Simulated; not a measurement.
# MgB2C2 (Pnnm): V_C-H, q = 0

One charge state (0) of a complex in MgB2C2 (Pnnm), run in a cell of 80 host atoms with 1 C taken out and 1 H put in.

Main program and level: unnamed code; plane-wave PAW DFT, PBEsol; relaxation and single points of a defect supercell.

## 1. The starting structure

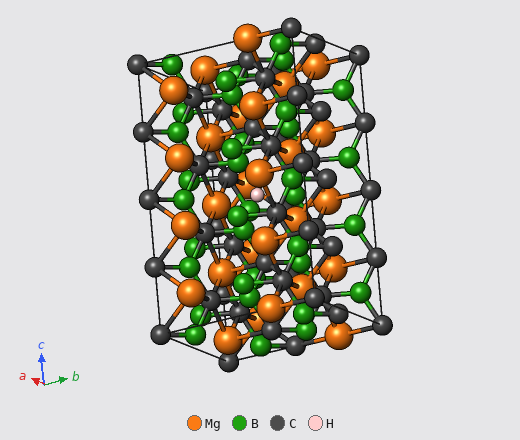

The starting structure, seen from a free direction (magnesium orange, boron green, carbon dark grey, hydrogen pink). Some periodic images of atoms are drawn too.

The cell holds 80 atoms: 16 Mg, 32 B, 31 C and 1 H. Its edges and angles: a = 8.529 Å, b = 8.529 Å, c = 11.064 Å, α = 90.0°, β = 90.0°, γ = 65.6°. It derives from MgB2C2 (space group Pnnm). Nearest the centre at fractional (0.497, 0.283, 0.625): H80 at 0.13 Å, B45 at 1.57 Å, B71 at 1.59 Å, B52 at 1.59 Å, Mg63 at 2.32 Å, Mg44 at 2.32 Å, Mg42 at 2.40 Å, C76 at 2.72 Å.

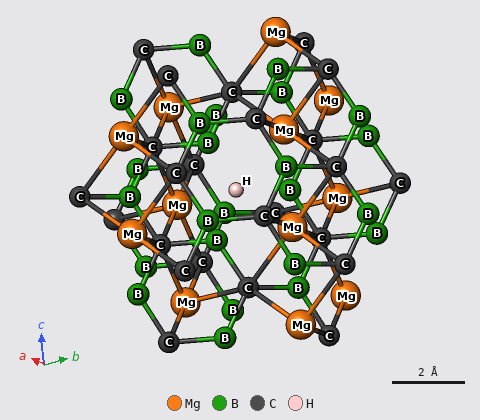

The atoms within 5 Å of the centre.

Structure file:

```xyz
80
Lattice="4.6170 7.1710 0.0000 -4.6170 7.1710 0.0000 0.0000 0.0000 11.0636" Properties=species:S:1:pos:R:3 pbc="T T T"
Mg   -2.3085    3.5855    1.3829
Mg    2.3085    3.5855    1.3829
Mg    0.0000    0.0000    0.0000
Mg    0.0000    7.1710    0.0000
B    -0.5350    5.2320    1.3829
B    -0.5350   12.4030    1.3829
B     0.5350    1.9390    1.3829
B     0.5350    9.1100    1.3829
B    -1.7735    8.8175    0.0000
B     2.8435    8.8175    0.0000
B    -2.8435    5.5245    0.0000
B     1.7735    5.5245    0.0000
C    -0.9958    1.5835    1.3829
C    -0.9958    8.7545    1.3829
C     0.9958    5.5875    1.3829
C     0.9958   12.7585    1.3829
C    -1.3128    5.1690    0.0000
C     3.3043    5.1690    0.0000
C    -3.3043    9.1730    0.0000
C     1.3128    9.1730    0.0000
Mg   -2.3085    3.5855    4.1488
Mg    2.3085    3.5855    4.1488
Mg    0.0000    0.0000    2.7659
Mg    0.0000    7.1710    2.7659
B    -0.5350    5.2320    4.1488
B    -0.5350   12.4030    4.1488
B     0.5350    1.9390    4.1488
B     0.5350    9.1100    4.1488
B    -1.7735    8.8175    2.7659
B     2.8435    8.8175    2.7659
B    -2.8435    5.5245    2.7659
B     1.7735    5.5245    2.7659
C    -0.9958    1.5835    4.1488
C    -0.9958    8.7545    4.1488
C     0.9958    5.5875    4.1488
C     0.9958   12.7585    4.1488
C    -1.3128    5.1690    2.7659
C     3.3043    5.1690    2.7659
C    -3.3043    9.1730    2.7659
C     1.3128    9.1730    2.7659
Mg   -2.3085    3.5855    6.9147
Mg    2.3085    3.5855    6.9147
Mg    0.0000    0.0000    5.5318
Mg    0.0000    7.1710    5.5318
B    -0.5350    5.2320    6.9147
B    -0.5350   12.4030    6.9147
B     0.5350    1.9390    6.9147
B     0.5350    9.1100    6.9147
B    -1.7735    8.8175    5.5318
B     2.8435    8.8175    5.5318
B    -2.8435    5.5245    5.5318
B     1.7735    5.5245    5.5318
C    -0.9958    1.5835    6.9147
C    -0.9958    8.7545    6.9147
C     0.9958   12.7585    6.9147
C    -1.3128    5.1690    5.5318
C     3.3043    5.1690    5.5318
C    -3.3043    9.1730    5.5318
C     1.3128    9.1730    5.5318
Mg   -2.3085    3.5855    9.6806
Mg    2.3085    3.5855    9.6806
Mg    0.0000    0.0000    8.2977
Mg    0.0000    7.1710    8.2977
B    -0.5350    5.2320    9.6806
B    -0.5350   12.4030    9.6806
B     0.5350    1.9390    9.6806
B     0.5350    9.1100    9.6806
B    -1.7735    8.8175    8.2977
B     2.8435    8.8175    8.2977
B    -2.8435    5.5245    8.2977
B     1.7735    5.5245    8.2977
C    -0.9958    1.5835    9.6806
C    -0.9958    8.7545    9.6806
C     0.9958    5.5875    9.6806
C     0.9958   12.7585    9.6806
C    -1.3128    5.1690    8.2977
C     3.3043    5.1690    8.2977
C    -3.3043    9.1730    8.2977
C     1.3128    9.1730    8.2977
H     1.1176    5.6208    6.9147
```

Known beforehand: the electronic dielectric constant, (10.49, 6.47, 9.37), and the static one, (15.98, 10.31, 13.23), computed on the host (DFPT, PBEsol).

The cell's shortest repeat is 8.5 Å.

The total moment is held at 1 μB.

## 2. Relaxing the atoms, PBEsol

The atoms start from small random displacements, which break the site symmetry. Forces are taken at the zone centre alone. The electron count is odd, so at least one spin is unpaired; this run locks the moment at 1 μB.

Input file q0_M1.relax/input.yaml:

```yaml
crystal:
  lattice:
    - [4.61704896, 7.1710112, 0.0]
    - [-4.61704896, 7.1710112, 0.0]
    - [0.0, 0.0, 2.76589616]
  atoms:
    - { symbol: Mg, position: [0.0, 0.5, 0.5] }
    - { symbol: Mg, position: [0.5, 0.0, 0.5] }
    - { symbol: Mg, position: [0.0, 0.0, 0.0] }
    - { symbol: Mg, position: [0.5, 0.5, 0.0] }
    - { symbol: B, position: [0.30686491, 0.42274145, 0.5] }
    - { symbol: B, position: [0.80686491, 0.92274145, 0.5] }
    - { symbol: B, position: [0.19313509, 0.07725855, 0.5] }
    - { symbol: B, position: [0.69313509, 0.57725855, 0.5] }
    - { symbol: B, position: [0.42274145, 0.80686491, 0.0] }
    - { symbol: B, position: [0.92274145, 0.30686491, 0.0] }
    - { symbol: B, position: [0.07725855, 0.69313509, 0.0] }
    - { symbol: B, position: [0.57725855, 0.19313509, 0.0] }
    - { symbol: C, position: [0.00257364, 0.21824658, 0.5] }
    - { symbol: C, position: [0.50257364, 0.71824658, 0.5] }
    - { symbol: C, position: [0.49742636, 0.28175342, 0.5] }
    - { symbol: C, position: [0.99742636, 0.78175342, 0.5] }
    - { symbol: C, position: [0.21824658, 0.50257364, 0.0] }
    - { symbol: C, position: [0.71824658, 0.00257364, 0.0] }
    - { symbol: C, position: [0.28175342, 0.99742636, 0.0] }
    - { symbol: C, position: [0.78175342, 0.49742636, 0.0] }
  supercell: [1, 1, 4]
  defects:
    - { vacancy: 54 }
    - { interstitial: { symbol: H, position: [0.512938, 0.270882, 0.625] } }
basis:
  ecutwfc: 420
  xc_grid: 2
hamiltonian:
  xc: pbesol
kpoints:
  mp_grid: { grid: [1, 1, 1] }
magnetization:
  spin_polarized: true
  initial_magnetization: 1
  spin_locking: { lock_magnetization: hard }
scf:
  occupations: { method: fixed }
  max_iter: 80
output:
  forces: true
  charged_corrections:
    epsilon: [10.49, 6.47, 9.37]
    static_epsilon: [15.98, 10.31, 13.23]
    defect_position: [0.497092, 0.282568, 0.625]
relax:
  f_tol: 0.02
  max_steps: 80
  random_displacement: { seed: 5001 }
checkpoint:
  write: "../q0_M1.relax.run"
  compress: false
  write_wavefunctions: true
  write_every: 100000
```

On the command line:

```sh
> dft run input.yaml --threads 4 --pin off --max-ram 6594MiB --backend cpu --events-out ev --progress --plain --runs-dir out
```

Numbers of over 12 decimals in the logs are rounded to 6 here.

Output:

```text
[... repeated set-up lines and file paths are left out, and long positions are rounded to six places ...]
Engine: dft, x86_64-unknown-linux-gnu
Pseudopotentials: kind: paw
Pseudopotential: Mg, paw, valence charge 10, recommended cutoff 420 eV (normal), Mg.paw
Pseudopotential: B, paw, valence charge 3, recommended cutoff 420 eV (normal), B.paw
Pseudopotential: C, paw, valence charge 4, recommended cutoff 420 eV (normal), C.paw
Pseudopotential: H, paw, valence charge 1, recommended cutoff 420 eV (normal), H.paw
Functional definition: PBEsol
  exchange = pbesol_x
  correlation = pbesol_c
Crystal: 80 atoms, lattice volume = 732.606 Å³
Basis set: ecut = 420 eV, 14317 PW (Γ), exchange–correlation on 120×120×150 points (8 copies of the dense FFT grid, shifted against one another)
Bands: 271, of which v1, the nominal top of the filled ones, is band 191 counted from 1 (190 counted from 0)
Symmetry: 1 space group operations
k-points: 1
Non-local potential: Mg, projectors of the file, l = 0: 3, l = 1: 2, l = 2: 1
Non-local potential: B, projectors of the file, l = 0: 2, l = 1: 2, l = 2: 1
Non-local potential: C, projectors of the file, l = 0: 2, l = 1: 2, l = 2: 1
Non-local potential: H, projectors of the file, l = 0: 2, l = 1: 1
PAW form: soft (Blöchl's): semilocal exchange-correlation on the pseudo side does not see the compensation charge
PAW frozen core: Mg, regenerated for the run's functional, and the local potential with it (the file was generated under x = pbe(κ = 0.804, μ = 0.219515), c = pbe(β = 0.066725))
PAW frozen core: B, regenerated for the run's functional, and the local potential with it (the file was generated under x = pbe(κ = 0.804, μ = 0.219515), c = pbe(β = 0.066725))
PAW frozen core: C, regenerated for the run's functional, and the local potential with it (the file was generated under x = pbe(κ = 0.804, μ = 0.219515), c = pbe(β = 0.066725))
PAW one-centre angular grid: Mg, 110 points (default); XC on 64 Gauss nodes
PAW one-centre angular grid: B, 110 points (default); XC on 64 Gauss nodes
PAW one-centre angular grid: C, 110 points (default); XC on 64 Gauss nodes
PAW one-centre angular grid: H, 110 points (default); XC on 64 Gauss nodes
Initial density: superposition of atomic densities (chi_scale 0.1, normalization cell, long waves kept (reshape's long-wave potential 0.12 eV rms))
Starting moments: Σ|m| = 1 μB on 80 of 80 sites
Initial wavefunctions: pseudopotential atomic-orbital guess
Functional: x = pbesol(κ = 0.804, μ = 0.123457), c = pbesol(β = 0.046)
SCF iter   1: F=—  HF=-43177.417549 eV  |F-HF|=—  |Δ(HF+E_count)|=         —  Δρ=5.44e-2 (↑5.34e-2 ↓5.44e-2)  dr2=1.04e2  dr2_m=3.89e-2  M=1.000 μB ∫|m|=1.005 μB  β_m=0.30  ethr=3.10e-3  ⟨swp⟩=5.0  Hψ=1714  notcnv=0  defer=150
preconditioner: auto → Resta (q_TF=auto, 2.447 Å⁻¹)  ε∞=3.8  [insulator: Δε(μ)=0.216 eV  Ē_g=13.089 eV  n_scr=194 (ndim 8)  ℏωp=21.8 eV  f_vac=0.000  ε∞_Penn≈3.8]
spin=Collinear: Resta preconditioning applied to the charge; magnetization (m = ρ↑ − ρ↓) channel mixes plain (no charge-response kernel on spin).
SCF iter   2: F=—  HF=-43157.239404 eV  |F-HF|=—  |Δ(HF+E_count)|=    2.02e1  Δρ=3.49e-2 (↑3.42e-2 ↓3.49e-2)  dr2=4.22e1  dr2_m=2.76e-2  M=1.000 μB ∫|m|=1.019 μB  β_m=0.55  ethr=3.10e-3  ⟨swp⟩=2.0  Hψ=815  notcnv=0  defer=149
SCF iter   3: F=—  HF=-43142.898416 eV  |F-HF|=—  |Δ(HF+E_count)|=    1.43e1  Δρ=6.65e-3 (↑6.48e-3 ↓6.65e-3)  dr2=1.56e0  dr2_m=2.30e-3  M=1.000 μB ∫|m|=1.174 μB  β_m=0.64  ethr=3.10e-3  ⟨swp⟩=3.0  Hψ=665  notcnv=0  defer=155
SCF iter   4: F=—  HF=-43142.475999 eV  |F-HF|=—  |Δ(HF+E_count)|=   4.22e-1  Δρ=1.93e-3 (↑1.93e-3 ↓1.80e-3)  dr2=1.76e-1  dr2_m=1.30e-3  M=1.000 μB ∫|m|=1.177 μB  β_m=0.74  ethr=4.09e-4  ⟨swp⟩=2.0  Hψ=777  notcnv=0  defer=157
SCF iter   5: F=—  HF=-43142.481408 eV  |F-HF|=—  |Δ(HF+E_count)|=   5.41e-3  Δρ=1.37e-3 (↑1.37e-3 ↓8.37e-4)  dr2=1.37e-1  dr2_m=1.44e-3  M=1.000 μB ∫|m|=1.182 μB  β_m=0.68  ethr=4.62e-5  ⟨swp⟩=3.0  Hψ=592  notcnv=0  defer=157
SCF iter   6: F=—  HF=-43142.472495 eV  |F-HF|=—  |Δ(HF+E_count)|=   8.91e-3  Δρ=3.28e-4 (↑3.28e-4 ↓3.08e-4)  dr2=5.11e-3  dr2_m=4.74e-5  M=1.000 μB ∫|m|=1.189 μB  β_m=0.71  ethr=3.59e-5  ⟨swp⟩=3.0  Hψ=553  notcnv=0  defer=157
SCF iter   7: F=—  HF=-43142.473596 eV  |F-HF|=—  |Δ(HF+E_count)|=   1.10e-3  Δρ=1.43e-4 (↑1.43e-4 ↓1.29e-4)  dr2=5.14e-4  dr2_m=1.61e-5  M=1.000 μB ∫|m|=1.189 μB  β_m=0.83  ethr=1.34e-6  ⟨swp⟩=2.0  Hψ=733  notcnv=0  defer=157
SCF iter   8: F=—  HF=-43142.473919 eV  |F-HF|=—  |Δ(HF+E_count)|=   3.23e-4  Δρ=4.34e-5 (↑4.34e-5 ↓4.05e-5)  dr2=9.38e-5  dr2_m=2.06e-6  M=1.000 μB ∫|m|=1.189 μB  β_m=0.79  ethr=1.35e-7  ⟨swp⟩=2.0  Hψ=645  notcnv=0  defer=157
SCF iter   9: F=—  HF=-43142.473923 eV  |F-HF|=—  |Δ(HF+E_count)|=   4.32e-6  Δρ=1.52e-5 (↑1.52e-5 ↓1.40e-5)  dr2=8.04e-6  dr2_m=6.14e-7  M=1.000 μB ∫|m|=1.188 μB  β_m=0.82  ethr=2.62e-9  ⟨swp⟩=3.0  Hψ=1523  notcnv=0
SCF iter  10: F=—  HF=-43142.473926 eV  |F-HF|=—  |Δ(HF+E_count)|=   2.68e-6  Δρ=9.63e-6 (↑9.63e-6 ↓5.90e-6)  dr2=2.40e-6  dr2_m=2.40e-7  M=1.000 μB ∫|m|=1.188 μB  β_m=0.80  ethr=2.11e-9  ⟨swp⟩=3.0  Hψ=1134  notcnv=0
SCF iter  11: F=—  HF=-43142.473926 eV  |F-HF|=—  |Δ(HF+E_count)|=   4.55e-7  Δρ=4.00e-6 (↑3.91e-6 ↓4.00e-6)  dr2=4.02e-7  dr2_m=7.52e-8  M=1.000 μB ∫|m|=1.188 μB  β_m=0.84  ethr=6.30e-10  ⟨swp⟩=3.0  Hψ=1120  notcnv=0
SCF iter  12: F=-43142.473927 eV  HF=-43142.473927 eV  |F-HF|=1.75e-8  |Δ(HF+E_count)|=   2.33e-7  Δρ=2.52e-6 (↑2.52e-6 ↓1.72e-6)  dr2=7.98e-8  dr2_m=2.30e-8  M=1.000 μB ∫|m|=1.187 μB  ethr=1.06e-10  ⟨swp⟩=3.0  Hψ=934  notcnv=0
SCF 1 converged in 12 iterations: F = -43142.473927 eV  dr2 = 7.98e-8
  greatest PAW one-centre occupation: 1.000 electrons in one spin orbital (limit 2), on the Mg atom at site 22 (counted from 0), in its partial waves of l = 0
relax step   1: F+E_penalty+E_count = -43142.47392668 eV  Δ(F+E_penalty+E_count) = +0.000e0 eV  max|allowed force component| = 4.800e0 eV/Å  Δτ_max = 0.0000 Å  (12 SCF iters, dr2 threshold 1.00e-5 eV, accepted)
[... the SCF cycles and remarks between the steps are left out from here to the last step ...]
relax step   2: F+E_penalty+E_count = -43147.70690426 eV  Δ(F+E_penalty+E_count) = -5.233e0 eV  max|allowed force component| = 2.008e0 eV/Å  Δτ_max = 0.1343 Å  (7 SCF iters, dr2 threshold 1.00e-4 eV, accepted)
relax step   3: F+E_penalty+E_count = -43148.98548817 eV  Δ(F+E_penalty+E_count) = -1.279e0 eV  max|allowed force component| = 7.478e-1 eV/Å  Δτ_max = 0.1558 Å  (9 SCF iters, dr2 threshold 1.00e-4 eV, accepted)
[...]
relax step  17: F+E_penalty+E_count = -43150.18174376 eV  Δ(F+E_penalty+E_count) = -1.822e-2 eV  max|allowed force component| = 6.042e-1 eV/Å  Δτ_max = 0.1914 Å  (7 SCF iters, dr2 threshold 1.00e-4 eV, accepted)
relax step  18: F+E_penalty+E_count = -43150.09358279 eV  Δ(F+E_penalty+E_count) = +8.816e-2 eV  max|allowed force component| = 6.102e-1 eV/Å  Δτ_max = 0.2000 Å  (6 SCF iters, dr2 threshold 1.00e-4 eV, rejected (line search))
relax step  19: F+E_penalty+E_count = -43150.21713665 eV  Δ(F+E_penalty+E_count) = -3.539e-2 eV  max|allowed force component| = 1.648e-1 eV/Å  Δτ_max = 0.0783 Å  (9 SCF iters, accepted)
relax step  20: F+E_penalty+E_count = -43150.20506061 eV  Δ(F+E_penalty+E_count) = +1.208e-2 eV  max|allowed force component| = 2.188e-1 eV/Å  Δτ_max = 0.1000 Å  (8 SCF iters, dr2 threshold 2.02e-6 eV, rejected (line search))
relax step  21: F+E_penalty+E_count = -43150.20879212 eV  Δ(F+E_penalty+E_count) = +8.345e-3 eV  max|allowed force component| = 3.210e-1 eV/Å  Δτ_max = 0.0500 Å  (10 SCF iters, rejected (line search))
relax step  22: F+E_penalty+E_count = -43150.22774300 eV  Δ(F+E_penalty+E_count) = -1.061e-2 eV  max|allowed force component| = 3.273e-2 eV/Å  Δτ_max = 0.0247 Å  (10 SCF iters, accepted)
SCF iter   1: F=—  HF=-43150.229233 eV  |F-HF|=—  |Δ(HF+E_count)|=         —  Δρ=3.48e-4 (↑3.46e-4 ↓3.48e-4)  dr2=2.76e-3  dr2_m=1.37e-5  M=1.000 μB ∫|m|=1.251 μB  β_m=0.30  ethr=1.17e-5  ⟨swp⟩=5.0  Hψ=933  notcnv=0  defer=157
SCF iter   2: F=—  HF=-43150.228841 eV  |F-HF|=—  |Δ(HF+E_count)|=   3.92e-4  Δρ=2.44e-4 (↑2.41e-4 ↓2.44e-4)  dr2=1.23e-3  dr2_m=7.33e-6  M=1.000 μB ∫|m|=1.252 μB  β_m=0.61  ethr=7.26e-7  ⟨swp⟩=1.0  Hψ=558  notcnv=0  defer=157
SCF iter   3: F=—  HF=-43150.228506 eV  |F-HF|=—  |Δ(HF+E_count)|=   3.34e-4  Δρ=3.45e-5 (↑3.45e-5 ↓3.09e-5)  dr2=2.34e-5  dr2_m=8.81e-7  M=1.000 μB ∫|m|=1.252 μB  β_m=0.66  ethr=3.22e-7  ⟨swp⟩=2.0  Hψ=625  notcnv=0  defer=152
SCF iter   4: F=—  HF=-43150.228719 eV  |F-HF|=—  |Δ(HF+E_count)|=   2.12e-4  Δρ=1.04e-5 (↑9.33e-6 ↓1.04e-5)  dr2=2.63e-6  dr2_m=1.09e-7  M=1.000 μB ∫|m|=1.252 μB  β_m=0.74  ethr=6.15e-9  ⟨swp⟩=2.0  Hψ=737  notcnv=0  defer=152
SCF iter   5: F=—  HF=-43150.228719 eV  |F-HF|=—  |Δ(HF+E_count)|=   4.36e-7  Δρ=6.65e-6 (↑6.65e-6 ↓3.26e-6)  dr2=1.52e-6  dr2_m=8.40e-8  M=1.000 μB ∫|m|=1.252 μB  β_m=0.73  ethr=6.91e-10  ⟨swp⟩=2.0  Hψ=569  notcnv=0  defer=152
iter 6 did not close the SCF: its close was put off for a magnetic moment that had not settled (scf_convergence_deferred on its scf_iter line)
SCF iter   6: F=-43150.228719 eV  HF=-43150.228719 eV  |F-HF|=1.42e-8  |Δ(HF+E_count)|=   6.95e-9  Δρ=1.89e-6 (↑1.89e-6 ↓1.71e-6)  dr2=5.21e-8  dr2_m=1.27e-8  M=1.000 μB ∫|m|=1.252 μB  β_m=0.87  ethr=2.62e-11  ⟨swp⟩=2.5  Hψ=1564  notcnv=0
iter 7 did not close the SCF: its close was put off for a magnetic moment that had not settled (scf_convergence_deferred on its scf_iter line)
SCF iter   7: F=-43150.228719 eV  HF=-43150.228719 eV  |F-HF|=8.00e-9  |Δ(HF+E_count)|=   4.09e-8  Δρ=8.97e-7 (↑8.97e-7 ↓5.77e-7)  dr2=1.82e-8  dr2_m=2.32e-9  M=1.000 μB ∫|m|=1.252 μB  β_m=0.92  ethr=1.37e-11  ⟨swp⟩=2.0  Hψ=1331  notcnv=0
SCF iter   8: F=-43150.228719 eV  HF=-43150.228719 eV  |F-HF|=7.64e-10  |Δ(HF+E_count)|=   4.76e-9  Δρ=2.15e-7 (↑2.15e-7 ↓1.85e-7)  dr2=1.40e-9  dr2_m=1.39e-10  M=1.000 μB ∫|m|=1.252 μB  ethr=4.78e-12  ⟨swp⟩=1.0  Hψ=1185  notcnv=0
SCF 23 converged in 8 iterations: F = -43150.228719 eV  dr2 = 1.40e-9
relax step  23: F+E_penalty+E_count = -43150.22871904 eV  Δ(F+E_penalty+E_count) = -9.760e-4 eV  max|allowed force component| = 1.407e-2 eV/Å  Δτ_max = 0.0159 Å  (8 SCF iters, accepted)
NSCF: frozen V_eff on 1 k-points
the band table was solved once a step of the walk had ended and its energy, with any forces and stress, was formed, with the checks that follow a solve (2537 applications of the Hamiltonian). They found nothing against the state; [...]
SCF converged after 8 iterations
Stability checked in part: among states of this total moment the steps that led to this state did not find it unstable. No probe was made; neither looks for a lower state of another moment (fixed_total_moment; see scf.lower_state_search)
Magnetization: 1.0000 μB (191.0000 up, 190.0000 down)
Absolute magnetization: 1.2534 μB (∫|ρ↑−ρ↓|, with the PAW one-centre terms)
Spin contamination: 0.0035 ħ² per cell (⟨S²⟩ above its minimum at these occupations)
Per-site moments (μB) at R_I (Å): [(0.0012579, 0.952819), (0.00100748, 0.949017), (0.00070744, 0.950155), [... 77 left out ...]
Free energy (F): -43150.228719 eV
Harris-Foulkes:  -43150.228719 eV  (|F-HF|=7.64e-10)
Internal energy: -43150.228719 eV  (E = F + TS)
E sigma→0 (E₀):  -43150.228719 eV
Fermi energy:    8.958511 (↑ 8.958511, ↓ 7.763710) eV
--- Per-component energies (eV) ---
  E_band       = -4901.949679
  E_kinetic    = 5611.648237
  E_local      = -30155.475899  (includes V_loc(G=0)·N_el)
  E_nonlocal   = 2745.907301
  E_hartree    = 10647.457610
  E_xc         = -2994.370859
  E_vxc        = -3697.418437  (∫ρ·V_xc dr)
  E_paw        = -9858.658502  (= ΣΔE_a)
  E_vpaw       = -701.525079  (= ΣTr[D̂ρ^β])
  E_aug_tail   = -0.001181  (compensation charges beyond the density's cutoff)
  E_ewald      = -19148.802089
  E_core_change = 2.066662  (= ΣΔE_core)
  E_smearing   = -0.000000  (= −TS)
  E_closure    = -0.000000  (closes the sum)
  Σ components = -43150.228719   (vs F -43150.228719, Δ=0.00e0)
--- Forces (eV/Å), atoms counted from 1 ---
  atom   1  Mg     0.00087632    -0.00109786    -0.00052900
  atom   2  Mg    -0.00292013     0.00182673    -0.00036978
  [... 39 atoms left out ...]
  atom  42  Mg    -0.00582166     0.00246513     0.00059971
  [... 1 atom left out ...]
  atom  44  Mg    -0.00282602     0.00290843     0.00367532
  atom  45  B      0.00497806    -0.01406828    -0.00125697
  [... 6 atoms left out ...]
  atom  52  B     -0.00038940     0.00499254     0.00531780
  [... 3 atoms left out ...]
  atom  56  C      0.00519679    -0.00287850    -0.00219439
  [... 6 atoms left out ...]
  atom  63  Mg     0.00272760     0.00652598    -0.00059081
  [... 7 atoms left out ...]
  atom  71  B     -0.00322972     0.00162000     0.01319280
  [... 4 atoms left out ...]
  atom  76  C      0.00446562     0.00349526     0.00432123
  atom  77  C      0.00419674    -0.00435638    -0.01165147
  [... 2 atoms left out ...]
  atom  80  H     -0.00340252     0.00719233    -0.00031961
  max |Σ_I F_I| component: 4.48e-6 eV/Å
--- Band table (eV) ---
  k-point 0 ↑: bands = ["-67.0414", "-66.9682", "-66.9439", "-66.8550", [... 263 left out ...] "17.1954", "17.2546", "17.4359", "17.4751"]
  k-point 0 ↓: bands = ["-67.0400", "-66.9681", "-66.9437", "-66.8548", [... 263 left out ...] "17.2179", "17.3008", "17.4583", "17.5127"]
--- Relaxed structure (23 steps of the walk, 19 accepted, 0 SCFs on fresh bases) ---
  F+E_penalty+E_count = -43150.22871904 eV   max|allowed force component| = 1.407e-2 eV/Å
  atoms:
    - { symbol: Mg, position: [0.000859, 0.497931, 0.124033] }
    - { symbol: Mg, position: [0.501288, -0.001440, 0.124028] }
    [... 39 atoms left out ...]
    - { symbol: Mg, position: [0.506986, -0.004333, 0.623584] }
    [... 1 atom left out ...]
    - { symbol: Mg, position: [0.495184, 0.501391, 0.501050] }
    - { symbol: B, position: [0.299997, 0.401716, 0.624416] }
    [... 6 atoms left out ...]
    - { symbol: B, position: [0.604063, 0.190905, 0.482434] }
    [... 3 atoms left out ...]
    - { symbol: C, position: [0.223881, 0.496660, 0.499020] }
    [... 6 atoms left out ...]
    - { symbol: Mg, position: [0.493570, 0.502964, 0.746744] }
    [... 7 atoms left out ...]
    - { symbol: B, position: [0.598462, 0.190409, 0.763713] }
    [... 4 atoms left out ...]
    - { symbol: C, position: [0.222689, 0.496655, 0.749471] }
    - { symbol: C, position: [0.722520, 0.005241, 0.747152] }
    [... 2 atoms left out ...]
    - { symbol: H, position: [0.326608, 0.247813, 0.624324] }
```

It took 2.1 min on 4 threads of Intel Xeon Platinum 8375C at 2.90GHz (Ice Lake), shared host; peak memory 1.5 GiB; 7.7 min of CPU time.

[end of part 1 of 2]

[Logs are printed without paths, hosts, clocks, repeated set-up lines and the standing remarks that a program may print on its own settings, such as how far it seeks lower states.]

[Hosts, paths, dates, database ids (printed as entryN), source tags and the programs' standing remarks are cut or masked in the printed files.]

[A defect's name tells the site on which it was built; relaxed atoms can leave that site.]

[For some hosts the program warned that the k-mesh of the response run may be too coarse for force constants and the static dielectric constant; such warnings are not shown here.]
